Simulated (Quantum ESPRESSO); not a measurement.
# N K-edge XANES of SrHfN2 (R-3m)

Aim: the near-edge shape at the N K edge of SrHfN2 (R-3m), and what the core hole does to it.

Program: Quantum ESPRESSO 7.5. Level of theory: X-ray absorption near-edge structure, plane-wave PAW LDA, one-electron final states by a Lanczos continued fraction, without spin-orbit coupling. Results are calculated unless marked as measured.

### Step 1. The starting structure

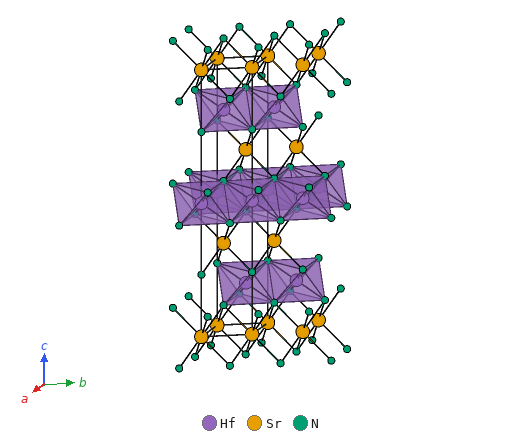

The cell as given, slightly off an axis (hafnium purple, strontium orange, nitrogen teal). 1×2×1 cells are drawn. This picture shows the conventional cell, with its axes. Some periodic images of atoms are drawn too.

Structure file:

```cif
data_structure
_symmetry_space_group_name_H-M 'P 1'
_symmetry_Int_Tables_number 1
_cell_length_a 6.2311
_cell_length_b 6.2311
_cell_length_c 6.2311
_cell_angle_alpha 31.252
_cell_angle_beta 31.252
_cell_angle_gamma 31.252
_cell_volume 57.79
loop_
_atom_site_label
_atom_site_type_symbol
_atom_site_fract_x
_atom_site_fract_y
_atom_site_fract_z
_atom_site_occupancy
Hf1 Hf 0.50000 0.50000 0.50000 1
Sr2 Sr 0.00000 0.00000 0.00000 1
N3 N 0.76737 0.76737 0.76737 1
N4 N 0.23263 0.23263 0.23263 1
```

### Step 2. Ground state of the crystal

A plain self-consistent run shows whether there is a gap, which decides the set-up of the core-hole run.

The PAW data sets are made with ld1.x, with reconstruction data.

The input, scf.in:

```
&control
   calculation='scf', prefix='x', pseudo_dir='../pp', outdir='tmp', tprnfor=.true.
/
&system
   ibrav=0, nat=4, ntyp=4, nbnd=20
   ecutwfc=46, ecutrho=370
   occupations='smearing', smearing='mv', degauss=0.015
/
&electrons
   conv_thr=4.0e-08, electron_maxstep=120
   mixing_beta=0.5
/
ATOMIC_SPECIES
Hf 1.0 Hf.lda-spn-kjpaw.UPF
Sr 1.0 Sr.lda-spn-kjpaw.UPF
N3 1.0 N.lda-n-kjpaw.UPF
N 1.0 N.lda-n-kjpaw.UPF
CELL_PARAMETERS angstrom
  1.67836311 0.96900339 5.92202800
  -1.67836311 0.96900339 5.92202800
  0.00000000 -1.93800678 5.92202800
ATOMIC_POSITIONS crystal
Hf   0.50000000 0.50000000 0.50000000
Sr   0.00000000 0.00000000 0.00000000
N3   0.76736800 0.76736800 0.76736800
N    0.23263200 0.23263200 0.23263200
K_POINTS automatic
9 9 9 0 0 0
```

Command:

```console
$ OMP_NUM_THREADS=1 mpirun --oversubscribe --bind-to none -np 4 pw.x -nk 4 -in scf.in > scf.out
```

Log:

```text
     [... banner and references ...]
using ibrav=0 with symmetry is DISCOURAGED, use correct ibrav instead

     G-vector sticks info
     --------------------

     Using Slab Decomposition

     bravais-lattice index     =            0
     lattice parameter (alat)  =      11.7750  a.u.
     unit-cell volume          =     389.9685 (a.u.)^3
     number of atoms/cell      =            4
     number of atomic types    =            4
     number of electrons       =        32.00
     number of Kohn-Sham states=           20
     kinetic-energy cutoff     =      46.0000  Ry
     charge density cutoff     =     370.0000  Ry
     scf convergence threshold =      4.0E-08
     mixing beta               =       0.5000
     number of iterations used =            8  plain     mixing
     Exchange-correlation= SLA  PZ   NOGX NOGC
                           (   1   1   0   0   0   0   0)

     celldm(1)=  11.775024  celldm(2)=   0.000000  celldm(3)=   0.000000
     celldm(4)=   0.000000  celldm(5)=   0.000000  celldm(6)=   0.000000

     crystal axes: (cart. coord. in units of alat)
               a(1) = (   0.269354   0.155511   0.950402 )
               a(2) = (  -0.269354   0.155511   0.950402 )
               a(3) = (   0.000000  -0.311023   0.950402 )

     reciprocal axes: (cart. coord. in units 2 pi/alat)
               b(1) = (  1.856295  1.071732  0.350729 )
               b(2) = ( -1.856295  1.071732  0.350729 )
               b(3) = (  0.000000 -2.143465  0.350729 )

     PseudoPot. #1 for Hf:     Pseudo is Projector augmented-wave + core cor, Zval = 12.0

     PseudoPot. #2 for Sr:     Pseudo is Projector augmented-wave + core cor, Zval = 10.0

     ../pp/N.lda-n-kjpaw.UPF
     Pseudo is Projector augmented-wave + core cor, Zval =  5.0
     Shape of augmentation charge: PSQ
     Using radial grid of 1085 points,  4 beta functions with:
                l(1) =   0
                l(2) =   0
                l(3) =   1
                l(4) =   1
     Q(r) pseudized with 0 coefficients

     ../pp/N.lda-n-kjpaw.UPF
     Pseudo is Projector augmented-wave + core cor, Zval =  5.0
     Shape of augmentation charge: PSQ
     Using radial grid of 1085 points,  4 beta functions with:
                l(1) =   0
                l(2) =   0
                l(3) =   1
                l(4) =   1
     Q(r) pseudized with 0 coefficients

     atomic species   valence    mass     pseudopotential
     Hf               12.00     1.00000     Hf( 1.00)
     Sr               10.00     1.00000     Sr( 1.00)
     N3                5.00     1.00000     N ( 1.00)
     N                 5.00     1.00000     N ( 1.00)

      6 Sym. Ops. (no inversion) found

   Cartesian axes

     site n.     atom                  positions (alat units)
         1        Hf     tau(   1) = (   0.0000000   0.0000000   1.4256036  )
         2        Sr     tau(   2) = (   0.0000000   0.0000000   0.0000000  )
         3        N3     tau(   3) = (   0.0000000  -0.0000000   2.1879252  )
         4        N      tau(   4) = (  -0.0000000   0.0000000   0.6632820  )

     number of k points=    85  Marzari-Vanderbilt smearing, width (Ry)=  0.0150
                       cart. coord. in units 2pi/alat
        k(    1) = (   0.0000000   0.0000000   0.0000000), wk =   0.0027435
        k(    2) = (   0.0000000  -0.2381628   0.0389698), wk =   0.0164609
        k(    3) = (   0.0000000  -0.4763255   0.0779397), wk =   0.0164609
        k(    4) = (   0.0000000  -0.7144883   0.1169095), wk =   0.0164609
        k(    5) = (   0.0000000  -0.9526511   0.1558794), wk =   0.0164609
[...]
k(   83) = (   1.4437850   0.8335697  -0.1948492), wk =   0.0164609
        k(   84) = (  -0.0000000   0.0000000   0.4676382), wk =   0.0054870
        k(   85) = (  -0.0000000   1.9053021   0.1558794), wk =   0.0164609

     Dense  grid:    46869 G-vectors     FFT dimensions: (  75,  75,  75)

[...]
k =-0.2063-0.3572 0.1169 (  2055 PWs)   bands (ev):

[...]
k =-0.2063-0.5954 0.1559 (  2052 PWs)   bands (ev):

[...]
k =-0.2063-0.8336 0.1948 (  2048 PWs)   bands (ev):

[...]
k =-0.2063 1.0717-0.1169 (  2059 PWs)   bands (ev):

[...]
k =-0.2063 0.8336-0.0779 (  2064 PWs)   bands (ev):

[...]
k =-0.2063 0.5954-0.0390 (  2056 PWs)   bands (ev):

[...]
k =-0.2063 0.3572-0.0000 (  2061 PWs)   bands (ev):

[...]
k =-0.4125-0.2382 0.1559 (  2062 PWs)   bands (ev):

[...]
k =-0.4125 1.1908-0.0779 (  2058 PWs)   bands (ev):

[...]
k =-0.0000 0.0000 0.1169 (  2031 PWs)   bands (ev):

[...]
k =-0.0000 0.4763 0.0390 (  2060 PWs)   bands (ev):

[...]
k =-0.2063 1.0717-0.0000 (  2061 PWs)   bands (ev):

[...]
k =-0.2063 0.8336 0.0390 (  2063 PWs)   bands (ev):

[...]
k =-0.2063 0.5954 0.0779 (  2059 PWs)   bands (ev):

[...]
k =-0.4125 1.4290-0.0000 (  2052 PWs)   bands (ev):

[...]
k =-0.4125 1.1908 0.0390 (  2053 PWs)   bands (ev):

[...]
k = 1.0313 0.5954-0.2728 (  2060 PWs)   bands (ev):

[...]
k = 1.0313 0.3572-0.2338 (  2058 PWs)   bands (ev):

[...]
k = 1.0313 0.1191-0.1948 (  2061 PWs)   bands (ev):

[...]
k = 0.8250 0.4763-0.1948 (  2066 PWs)   bands (ev):

[...]
k = 0.8250 0.2382-0.1559 (  2063 PWs)   bands (ev):

[...]
k = 0.6188 0.3572-0.1169 (  2065 PWs)   bands (ev):

[...]
k =-0.0000 1.4290-0.0000 (  2055 PWs)   bands (ev):

[...]
k =-0.4125-0.2382 0.3897 (  2051 PWs)   bands (ev):

[...]
k = 1.2375 0.7145-0.2338 (  2064 PWs)   bands (ev):

[...]
k = 1.2375 0.4763-0.1948 (  2060 PWs)   bands (ev):

[...]
k = 1.0313 0.5954-0.1559 (  2057 PWs)   bands (ev):

[...]
k =-0.0000-0.2382 0.3897 (  2039 PWs)   bands (ev):

[...]
k =-0.2063-0.1191 0.4287 (  2041 PWs)   bands (ev):

[...]
k =-0.2063 1.5481 0.1559 (  2047 PWs)   bands (ev):

[...]
k = 1.4438 0.8336-0.1948 (  2051 PWs)   bands (ev):

[...]
13.5241  15.7440  16.1740  16.7625

          k =-0.0000 0.0000 0.4676 (  2052 PWs)   bands (ev):

[...]
-0.6620   0.1444   8.5282   9.2733   9.2733   9.9802  11.4881  11.4881
    14.8639  15.3038  15.3038  15.4575

          k =-0.0000 1.9053 0.1559 (  2043 PWs)   bands (ev):

   -49.1599 -21.7728 -17.9111 -17.6587 -17.6157  -4.4607  -3.5323  -3.3405
    -0.5305   0.1198   8.5743   8.8193   9.3471  10.5822  11.0284  11.3671
    14.3615  15.4615  15.5790  16.1086

     the Fermi energy is    12.0769 ev

     WARNING: integrated charge=    32.00389644, expected=    32.00000000

!    total energy              =    -986.36933263 Ry
     total all-electron energy =    -36708.798184 Ry
     estimated scf accuracy    <          6.7E-09 Ry
     smearing contrib. (-TS)   =       0.00013332 Ry
     internal energy E=F+TS    =    -986.36946594 Ry

     The total energy is F=E-TS. E is the sum of the following terms:
     one-electron contribution =     -22.51236469 Ry
     hartree contribution      =      30.71666367 Ry
     xc contribution           =     -71.07971561 Ry
     ewald contribution        =    -168.23489586 Ry
     one-center paw contrib.   =    -755.25915345 Ry

     convergence has been achieved in  11 iterations

     Forces acting on atoms (cartesian axes, Ry/au):

     atom    1 type  1   force =    -0.00000000   -0.00000000   -0.00001312
     atom    2 type  2   force =     0.00000000    0.00000000    0.00001747
     atom    3 type  3   force =    -0.00000000   -0.00000000    0.01560710
     atom    4 type  4   force =    -0.00000000    0.00000000   -0.01561144

     Total force =     0.022075     Total SCF correction =     0.000207

     XML data file, charge density, pseudopotentials, collected wavefunctions

=------------------------------------------------------------------------------=
   JOB DONE.
=------------------------------------------------------------------------------=
```

It took 48 s on 4 MPI ranks of Arm Neoverse V2, shared host; peak memory 0.14 GiB.

Absorbing atoms carry a label of their own (element plus a letter or digit), as the spectrum program needs them as separate species.

On this mesh the highest filled and lowest empty levels lie 0.35 eV apart, but the smearing tails reach them, so the set-up went on as for a metal, with the excited electron kept in a neutral cell.

### Step 3. Spectrum without a core hole, N atom 3

Without a hole the spectrum is the empty density of states of the right symmetry on the absorber, weighted by matrix elements. It needs only the small cell and serves as the baseline.

The absorber has 3 Hf at 2.26 Å and 3 Sr at 2.64 Å (distorted octahedral, site symmetry 3m).

The input, xspectra.in:

```
&input_xspectra
   calculation='xanes_dipole', edge='K'
   prefix='x', outdir='tmp', xiabs=3, xe0=12.0769
   xonly_plot=.false., x_save_file='xanes.sav'
   xniter=3000, xcheck_conv=20, xerror=0.005
   xcoordcrys=.false., xepsilon(1)=1, xepsilon(2)=0, xepsilon(3)=0
/
&plot
   xnepoint=413, xemin=-10, xemax=45, terminator=.true., cut_occ_states=.true.
   xgamma=0.4
/
&pseudos
   filecore='../N.wfc'
/
&cut_occ
   cut_desmooth=0.1, cut_stepl=0.05, cut_stepu=0.05, cut_ierror=1e-5
/
10 10 10 0 0 0
```

Command:

```console
$ OMP_NUM_THREADS=1 mpirun --oversubscribe --bind-to none -np 4 xspectra.x -nk 4 -in xspectra.in > xspectra.out
```

Log:

```text
     [... banner and references ...]
Reading input_file

     calculation: xanes_dipole

     xepsilon  [cartesian coordinates]:   1.000000   0.000000   0.000000

     xonly_plot: FALSE
        => complete calculation: Lanczos + spectrum plot

     filecore (core-wavefunction file): ../N.wfc

     main plot parameters:
        cut_occ_states: TRUE
        gamma_mode:  constant
        -> using xgamma [eV]:  0.40
        xemin [eV]: -10.00
        xemax [eV]:  45.00
        xnepoint:  413
        xe0 [eV]:  12.076900 (energy zero read in input file)

[...]
Results of STEP 1 successfully written in x_save_file
     x_save_file name:
     ->  xanes.sav
     x_save_file version:  2

     ... End STEP 1 ...

     ... Begin STEP 2 ...

     The spectrum is calculated using the following parameters:
        xe0 [eV]:   12.0769
        the occupied states are elimintate from the spectrum
        xemin [eV]: -10.00
        xemax [eV]:  45.00
        xnepoint:  413
        constant broadening parameter [eV]:    0.400
        Core level energy [eV]:  -409.9
         (from electron binding energy of neutral atoms in X-ray data booklet)

     Cross-section successfully written in xanes.dat

     ... End STEP 2 ...

                                END JOB XSpectra
```

It took 9.6 min on 4 MPI ranks; peak memory 0.15 GiB; 38 min of CPU time.

The N K spectrum, N atom 3, no core hole (energy from the lowest empty level; intensity scaled to a mean of 1 over the first 20 eV; the points at xe0, where the cut of filled states can leave a spike, are interpolated; polarised curves are means over the symmetry-equivalent atoms):

| E (eV) | isotropic | ε ⊥ c | ε ∥ c |
| --- | --- | --- | --- |
| -2.0 | 0.04 | 0.04 | 0.04 |
| -0.5 | 0.08 | 0.07 | 0.09 |
| 1.0 | 0.30 | 0.27 | 0.38 |
| 2.5 | 0.67 | 0.61 | 0.79 |
| 4.0 | 1.25 | 1.30 | 1.15 |
| 5.5 | 0.93 | 0.88 | 1.04 |
| 7.0 | 1.22 | 1.20 | 1.28 |
| 8.5 | 1.58 | 1.64 | 1.46 |
| 10.0 | 1.98 | 2.13 | 1.70 |
| 11.5 | 1.82 | 1.93 | 1.62 |
| 13.0 | 0.97 | 0.98 | 0.94 |
| 14.5 | 0.65 | 0.68 | 0.61 |
| 16.0 | 0.85 | 0.78 | 1.00 |
| 17.5 | 0.44 | 0.35 | 0.63 |
| 19.0 | 0.44 | 0.35 | 0.61 |
| 20.5 | 0.57 | 0.56 | 0.57 |
| 22.0 | 0.66 | 0.66 | 0.64 |
| 23.5 | 0.70 | 0.71 | 0.68 |
| 25.0 | 0.61 | 0.63 | 0.57 |
| 26.5 | 0.79 | 0.85 | 0.66 |
| 28.0 | 1.44 | 1.73 | 0.87 |
| 29.5 | 0.95 | 0.92 | 1.01 |
| 31.0 | 0.69 | 0.68 | 0.72 |

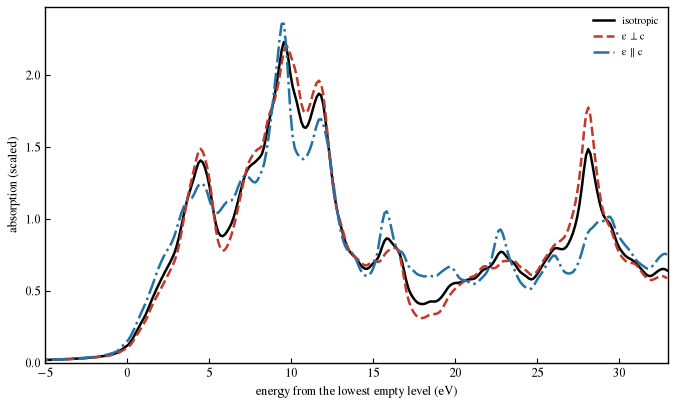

The N K edge, N atom 3, no core hole: main maxima at 4.5, 9.6 and 11.7 eV.

Main maxima below 24 eV (height): 4.5 eV (1.41), 9.6 eV (2.23), 11.7 eV (1.87), 15.8 eV (0.86) and 22.8 eV (0.77). A K edge sees empty p states; the first features are N p mixed into the empty d states of the Hf neighbours, and the broad ones above probably into the cations' higher empty bands.

### Step 4. Another broadening

The final state's lifetime shortens with energy, so measured features broaden above the edge; the saved Lanczos coefficients are redrawn with a width that grows.

The input, xspectra_plot.in:

```
&input_xspectra
   calculation='xanes_dipole', edge='K'
   prefix='x', outdir='tmp', xiabs=3, xe0=12.0769
   xonly_plot=.true., x_save_file='xanes.sav'
   xniter=3000, xcheck_conv=20, xerror=0.005
   xcoordcrys=.false., xepsilon(1)=1, xepsilon(2)=0, xepsilon(3)=0
/
&plot
   xnepoint=413, xemin=-10, xemax=45, terminator=.true., cut_occ_states=.true.
   gamma_mode='variable', gamma_energy(1)=4, gamma_energy(2)=25, gamma_value(1)=0.3, gamma_value(2)=2.5
/
&pseudos
   filecore='../N.wfc'
/
&cut_occ
   cut_desmooth=0.1, cut_stepl=0.05, cut_stepu=0.05, cut_ierror=1e-5
/
10 10 10 0 0 0
```

Command:

```console
$ OMP_NUM_THREADS=1 xspectra.x -in xspectra_plot.in > xspectra_plot.out
```

Log:

```text
     [... banner and references ...]
Reading input_file
     -------------------------------------------------------------------------

     calculation: xanes_dipole

     xonly_plot: TRUE
        => only the spectrum plot

     main plot parameters:
        cut_occ_states: TRUE
        gamma_mode:  variable
        -> first, constant up to point ( 4.00, 0.30) [eV]
        -> then, linear up to point (25.00, 2.50) [eV]
        -> finally, constant up to xemax
        xemin [eV]: -10.00
        xemax [eV]:  45.00
        xnepoint:  413
[...]
xemin [eV]: -10.00
        xemax [eV]:  45.00
        xnepoint:  413
        energy-dependent broadening parameter:
         -> first, constant up to point ( 4.00, 0.30) [eV]
         -> then, linear up to point (25.00, 2.50) [eV]
         -> finally, constant up to xemax
        Core level energy [eV]:  -409.9
         (from electron binding energy of neutral atoms in X-ray data booklet)

     Cross-section successfully written in xanes.dat

     -------------------------------------------------------------------------
                                END JOB XSpectra
     -------------------------------------------------------------------------
[key lines of the parts left out:]
Fermi level [eV]:  12.4111
```

The job ended after 20 s (1 MPI rank; peak memory 0.1 GiB).

With a Lorentzian half width 0.3 eV up to 4 eV, rising linearly to 2.5 eV at 25 eV, the maxima are 4.5 eV (1.45) and 9.6 eV (1.81).

### Step 5. Supercell without a hole, the energy reference

The photon energy needs a difference of total energies, so the cell and mesh of the coming hole run are first run without a hole.

The input, scf.in:

```
&control
   calculation='scf', prefix='x', pseudo_dir='../pp', outdir='tmp', tprnfor=.true.
/
&system
   ibrav=0, nat=12, ntyp=3, nbnd=59
   ecutwfc=46, ecutrho=370
   occupations='smearing', smearing='mv', degauss=0.015
/
&electrons
   conv_thr=1.2e-07, electron_maxstep=120
   mixing_beta=0.5
/
ATOMIC_SPECIES
Hf 1.0 Hf.lda-spn-kjpaw.UPF
Sr 1.0 Sr.lda-spn-kjpaw.UPF
N 1.0 N.lda-n-kjpaw.UPF
CELL_PARAMETERS angstrom
  0.00000000 5.81402034 0.00000000
  5.03508932 2.90701017 0.00000000
  -1.67836311 -0.96900339 -5.92202800
ATOMIC_POSITIONS crystal
Hf   0.00000000 0.50000000 0.50000000
Hf   0.33333333 0.83333333 0.50000000
Hf   0.66666667 0.16666667 0.50000000
Sr   0.00000000 0.00000000 0.00000000
Sr   0.33333333 0.33333333 0.00000000
Sr   0.66666667 0.66666667 0.00000000
N    0.00000000 0.23263200 0.69789600
N    0.33333333 0.56596533 0.69789600
N    0.66666667 0.89929867 0.69789600
N    0.00000000 0.76736800 0.30210400
N    0.33333333 0.10070133 0.30210400
N    0.66666667 0.43403467 0.30210400
K_POINTS automatic
5 5 4 0 0 0
```

Command:

```console
$ OMP_NUM_THREADS=1 mpirun --oversubscribe --bind-to none -np 4 pw.x -nk 4 -in scf.in > scf.out
```

Log:

```text
     [... banner and references ...]
[banner, memory and clock lines left out]
Found identity + (  0.3333  0.3333  0.0000) symmetry
     This is a supercell, fractional translations are disabled
     using ibrav=0 with symmetry is DISCOURAGED, use correct ibrav instead

     G-vector sticks info

     bravais-lattice index     =            0
     lattice parameter (alat)  =      10.9869  a.u.
     unit-cell volume          =    1169.9055 (a.u.)^3
[...]
atom    1 type  1   force =     0.00000000    0.00000000    0.00000000
     atom    2 type  1   force =    -0.00000014    0.00000025    0.00000000
     atom    3 type  1   force =     0.00000014   -0.00000025   -0.00000000
[...]
atom   11 type  3   force =     0.00000406    0.00000400   -0.01559082
     atom   12 type  3   force =     0.00000549    0.00000152   -0.01559082

     Total force =     0.038190     Total SCF correction =     0.000292

     XML data file, charge density, pseudopotentials, collected wavefunctions
[key lines of the parts left out:]
!    total energy              =   -2959.11306274 Ry
the Fermi energy is    12.1020 ev
convergence has been achieved in  11 iterations
```

Run time: 76 s. Hardware: 4 MPI ranks; peak memory 0.31 GiB.

Reference energy: -1498345.998 eV with the cores included.

[end of part 1 of 4]

[Banner, clock and machine lines of the logs are left out without a mark of their own.]

[Logs are printed without paths, hosts, clocks, repeated set-up lines and the standing remarks that a program may print on its own settings, such as how far it seeks lower states.]

[Hosts, paths, dates, database ids (printed as entryN), source tags and the programs' standing remarks are cut or masked in the printed files.]

[Lists of maxima count a maximum above −3 eV only where it reaches 4 % of the highest in the window and stands out from its surroundings by 2 % of it (1.5 % where it reaches 55 %); shoulders and weaker maxima are passed over, and of the rest the first, up to two pre-edge ones and the few strongest are named.]
